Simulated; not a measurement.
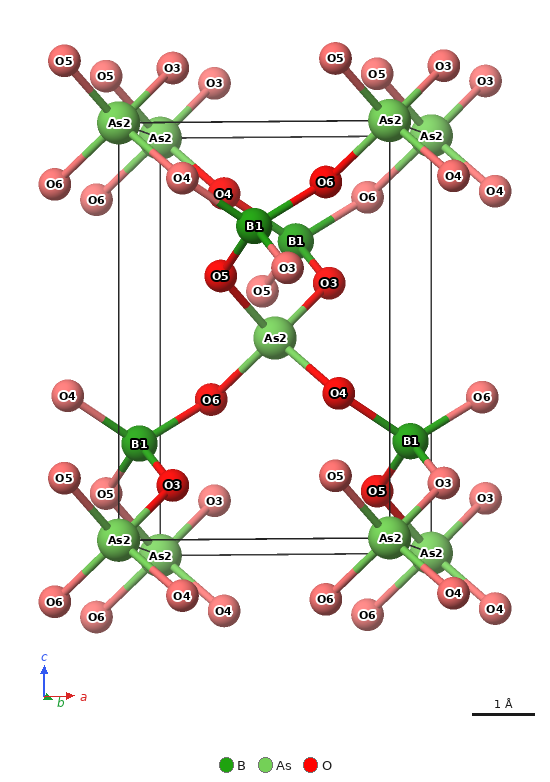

The input geometry (ball-and-stick view of the cell 2 times as large as that of the calculation, set on its symmetry axes, seen at an oblique angle; neighbours outside the cell are drawn fainter; atoms are numbered from 1 in the order of the input). Near neighbours in the crystal (not all of them lie inside the picture): B has 4 O at 1.49 Å; As has 4 O at 1.66 Å; O has 1 As at 1.66 Å and 1 B at 1.49 Å.

## Single-point calculation, with input and output: BAsO4

BAsO4 (I-4, 6 atoms in the cell), computed with DFT PBE, scalar-relativistic, plane waves, PAW, no spin polarisation.

The structure derives from an entry of the Crystallography Open Database. Figures and captions count atoms from 1; the log counts them from 0 in places.

The input
```yaml
crystal:
  lattice:
    - [-2.229, 2.229, 3.398]
    - [2.229, -2.229, 3.398]
    - [2.229, 2.229, -3.398]
  atoms:
    - { symbol: B, position: [0.75, 0.25, 0.5] }
    - { symbol: As, position: [0.0, 0.0, 0.0] }
    - { symbol: O, position: [0.4, 0.3, 0.42] }
    - { symbol: O, position: [0.7, 0.12, 0.1] }
    - { symbol: O, position: [0.88, 0.98, 0.58] }
    - { symbol: O, position: [0.02, 0.6, 0.9] }
basis:
  ecutwfc: 420
kpoints:
  mp_grid: { grid: [6, 6, 6] }
hamiltonian:
  xc: pbe
scf:
  occupations: { method: gaussian, width: 0.1 }
output:
  forces: true
  stress: true
  eigenvalues: true
```

Run on 4 threads of an Arm (aarch64) CPU, shared host.

Launch command:
```bash
dft run input.yaml --threads 4 --pin off --max-ram 10240MiB --backend cpu --events-out ev --progress --plain --runs-dir out
```

Log
```
Engine: dft, aarch64-unknown-linux-gnu
Pseudopotentials: kind: paw
Pseudopotential: B, paw, valence charge 3, recommended cutoff 420 eV (normal), B.paw
Pseudopotential: As, paw, valence charge 15, recommended cutoff 420 eV (normal), As.paw
Pseudopotential: O, paw, valence charge 6, recommended cutoff 420 eV (normal), O.paw
Functional definition: PBE
  parameter kappa = 0.804
  parameter beta = 0.06672455060314922
  exchange = pbe_x(kappa = kappa, mu = beta*pi^2/3)
  correlation = pbe_c(beta = beta)
Crystal: 6 atoms, lattice volume = 67.531 Å³
Basis set: ecut = 420 eV, 1323 PW (Γ), exchange–correlation on 64×64×64 points (8 copies of the dense FFT grid, shifted against one another)
Bands: 27, of which v1, the nominal top of the filled ones, is band 21 counted from 1 (20 counted from 0)
Symmetry: 4 space group operations
Space group: I-4 (ITA 82), of the structure as read, at distance tolerance 4.1e-5 Å
k-points: 36 of 216 (time reversal used)
Non-local potential: B, projectors of the file, l = 0: 2, l = 1: 2, l = 2: 1
Non-local potential: As, projectors of the file, l = 0: 2, l = 1: 2, l = 2: 3, l = 3: 1
Non-local potential: O, projectors of the file, l = 0: 2, l = 1: 2, l = 2: 1
PAW form: soft (Blöchl's): semilocal exchange-correlation on the pseudo side does not see the compensation charge
PAW one-centre angular grid: B, 110 points (default); XC on 64 Gauss nodes
PAW one-centre angular grid: As, 590 points (default); XC on 64 Gauss nodes
PAW one-centre angular grid: O, 110 points (default); XC on 64 Gauss nodes
Initial density: superposition of atomic densities (neutral atoms: chi_scale 0, normalization atom), corrected by the library's trained network
Initial wavefunctions: pseudopotential atomic-orbital guess
Functional: x = pbe(κ = 0.804, μ = 0.2195149727645171), c = pbe(β = 0.06672455060314922)
SCF iter   1: F=—  HF=-7281.616757 eV  |F-HF|=—  |Δ(HF+E_count)|=         —  Δρ=1.45e-3  dr2=3.69e-4  ethr=1.77e-3  ⟨swp⟩=5.1  Hψ=4335  notcnv=0
preconditioner: auto → none  [insulator: Δε(μ)=5.218 eV  Ē_g=16.777 eV  σ=0.100 eV  W_gap=1.00  n_scr=14 (ndim 8)  ℏωp=25.6 eV  f_vac=0.160  D(μ)=0.00/eV (n_scr^D=0)  ε∞_Penn≈3.3]
SCF iter   2: F=—  HF=-7281.618911 eV  |F-HF|=—  |Δ(HF+E_count)|=   2.15e-3  Δρ=7.46e-4  dr2=1.30e-4  ethr=8.79e-7  ⟨swp⟩=2.9  Hψ=2171  notcnv=0
SCF iter   3: F=—  HF=-7281.619285 eV  |F-HF|=—  |Δ(HF+E_count)|=   3.74e-4  Δρ=3.28e-4  dr2=2.47e-5  ethr=3.08e-7  ⟨swp⟩=2.0  Hψ=1345  notcnv=0
automatic band count: iteration 3 solves 26 bands in place of 27: the levels show a gap, and the empty bands left out lie too high to hold charge; the band table lists the bands solved (type scf.n_extra_bands for more)
SCF iter   4: F=—  HF=-7281.619376 eV  |F-HF|=—  |Δ(HF+E_count)|=   9.10e-5  Δρ=7.71e-5  dr2=2.49e-6  ethr=5.89e-8  ⟨swp⟩=2.0  Hψ=1519  notcnv=0
SCF iter   5: F=—  HF=-7281.619377 eV  |F-HF|=—  |Δ(HF+E_count)|=   7.89e-7  Δρ=2.97e-5  dr2=4.38e-7  ethr=5.92e-9  ⟨swp⟩=2.0  Hψ=1459  notcnv=0
SCF iter   6: F=-7281.619377 eV  HF=-7281.619377 eV  |F-HF|=1.62e-9  |Δ(HF+E_count)|=   4.07e-8  Δρ=9.05e-6  dr2=3.38e-8  ethr=2.38e-10  ⟨swp⟩=7.7  Hψ=3946  notcnv=0
SCF 1 converged in 6 iterations: F = -7281.619377 eV  dr2 = 3.38e-8
  greatest PAW one-centre occupation: 1.000 electrons in one spin orbital (limit 2), on the As atom at site 1 (counted from 0), in its partial waves of l = 2
```

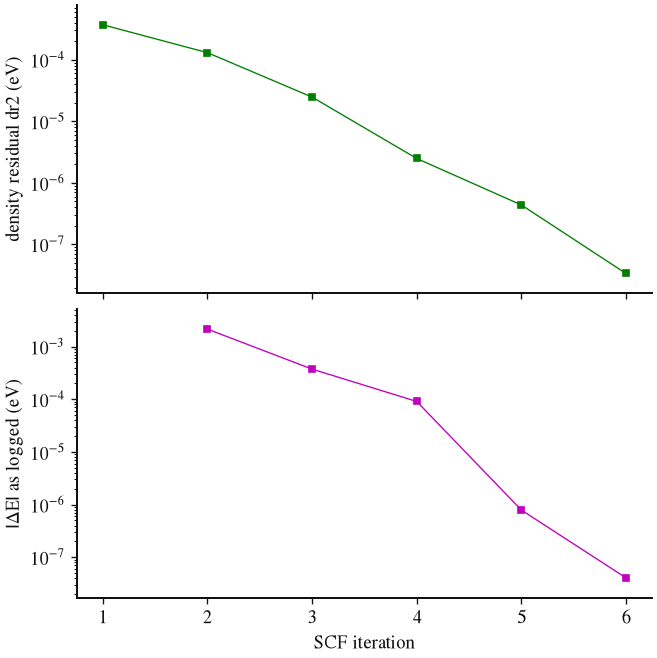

Convergence of the self-consistent field: density residual dr2 and size of the energy change against the SCF iteration. The residual falls at every step.

```
SCF converged after 6 iterations
Free energy (F): -7281.619377 eV
Harris-Foulkes:  -7281.619377 eV  (|F-HF|=1.62e-9)
Internal energy: -7281.619377 eV  (E = F + TS)
E sigma→0 (E₀):  -7281.619377 eV
Fermi energy:    6.433940 eV
--- Per-component energies (eV) ---
  E_band       = -418.069035
  E_kinetic    = 859.308364
  E_local      = -4101.222036  (includes V_loc(G=0)·N_el)
  E_nonlocal   = -459.540855
  E_hartree    = 1851.411189
  E_xc         = -404.292066
  E_vxc        = -491.574604  (∫ρ·V_xc dr)
  E_paw        = -2555.784464  (= ΣΔE_a)
  E_vpaw       = 72.119766  (= ΣTr[D̂ρ^β])
  E_aug_tail   = 0.010024  (compensation charges beyond the density's cutoff)
  E_ewald      = -2471.509531
  E_smearing   = -0.000000  (= −TS)
  E_closure    = -0.000000  (closes the sum)
  Σ components = -7281.619377   (vs F -7281.619377, Δ=0.00e0)
--- Forces (eV/Å), atoms counted from 1 ---
  atom   1  B     -0.00000000     0.00000000     0.00000000
  atom   2  As     0.00000000    -0.00000000     0.00000000
  atom   3  O      0.49129638     1.76020710     0.55919732
  atom   4  O      1.76020710    -0.49129638    -0.55919732
  atom   5  O     -0.49129638    -1.76020710     0.55919732
  atom   6  O     -1.76020710     0.49129638    -0.55919732
  max |Σ_I F_I| component: 2.22e-16 eV/Å
--- Stress (GPa, compression-positive) ---
        9.646858       0.000029       0.000000
       -0.000029       9.646858      -0.000000
        0.000000      -0.000000      10.825574
  P = ⅓ Tr σ = 10.0398 GPa (100.398 kbar)
--- Band table (eV; the first three rows and the last of 36) ---
  k-point 0: bands = ["-31.6378", "-31.6193", "-31.6193", "-31.5175", "-31.4820", "-16.8171", "-13.5620", "-13.5620", "-13.1894", "-6.7392", "-2.7186", "-2.7186", "-1.7141", "0.6855", "1.3910", "2.2476", "2.9108", "2.9108", "3.3104", "3.3938", "3.3938", "9.0434", "12.0517", "13.8665", "13.8665", "14.5860"]
  k-point 1: bands = ["-31.6378", "-31.6194", "-31.6191", "-31.5174", "-31.4820", "-16.6529", "-13.8374", "-13.5974", "-13.2361", "-6.4516", "-3.0101", "-2.4791", "-1.4778", "0.5022", "1.5946", "2.3044", "2.6284", "2.8651", "3.0780", "3.3457", "3.4809", "9.5659", "12.3302", "13.3242", "13.8866", "15.0099"]
  k-point 2: bands = ["-31.6378", "-31.6197", "-31.6188", "-31.5172", "-31.4819", "-16.2058", "-14.4753", "-13.6651", "-13.3419", "-5.7819", "-3.5489", "-1.9633", "-1.1176", "0.2561", "1.4646", "1.9239", "2.3390", "2.8817", "3.1709", "3.4292", "3.6359", "10.2612", "12.7229", "12.9494", "14.0034", "15.5621"]
  k-point 35: bands = ["-31.6380", "-31.6186", "-31.6186", "-31.5176", "-31.4820", "-15.6378", "-15.0647", "-13.6835", "-13.6835", "-4.4761", "-3.4241", "-1.6789", "-1.6789", "1.1143", "1.5628", "1.7935", "1.8007", "1.8007", "2.0213", "3.7584", "3.7584", "11.1422", "12.2346", "12.2346", "13.1448", "14.9982"]
```

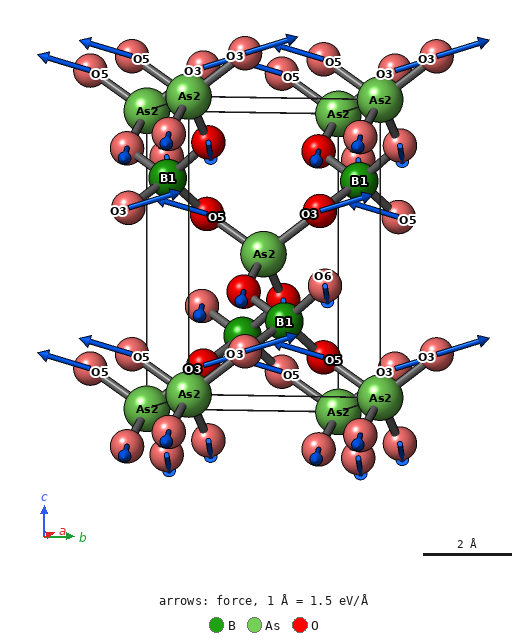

Forces on the atoms as blue arrows (ball-and-stick view of the cell 2 times as large as that of the calculation, set on its symmetry axes, seen at an oblique angle; neighbours outside the cell are drawn fainter; atoms are numbered from 1 in the order of the input). The largest act on all 4 O atoms (1.91 eV/Å). The geometry is not a stationary point of this energy.

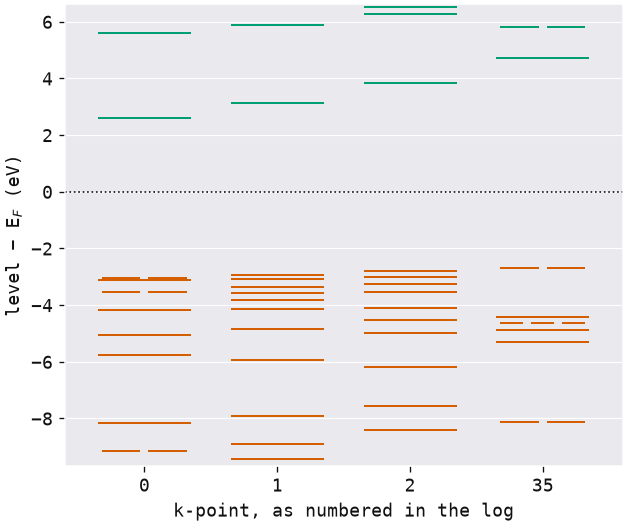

Kohn–Sham levels near the Fermi level (dotted) at the few k-points that the log prints; levels within 0.02 eV of each other stand side by side. Among these points the highest filled and lowest empty levels are 5.29 eV apart; the gap on the full mesh, 5.22 eV, has an edge at a point that isn't printed.

Summary

| quantity | value |
| --- | --- |
| outcome | converged |
| space group (tolerance 0.01 Å) | I-4 (82) |
| electrons treated | 42 |
| free energy | −7281.6194 eV |
| Fermi energy | 6.434 eV |
| gap on the k-point mesh | 5.22 eV |
| pressure | 10.04 GPa |
| largest force (length of the vector) | 1.911 eV/Å |
| wall time | 1.7 s (CPU time 6 s) |
| peak memory | 0.41 GiB |

Remarks

The cell is under a pressure of 10.0 GPa at this level, so it is not at its equilibrium volume.
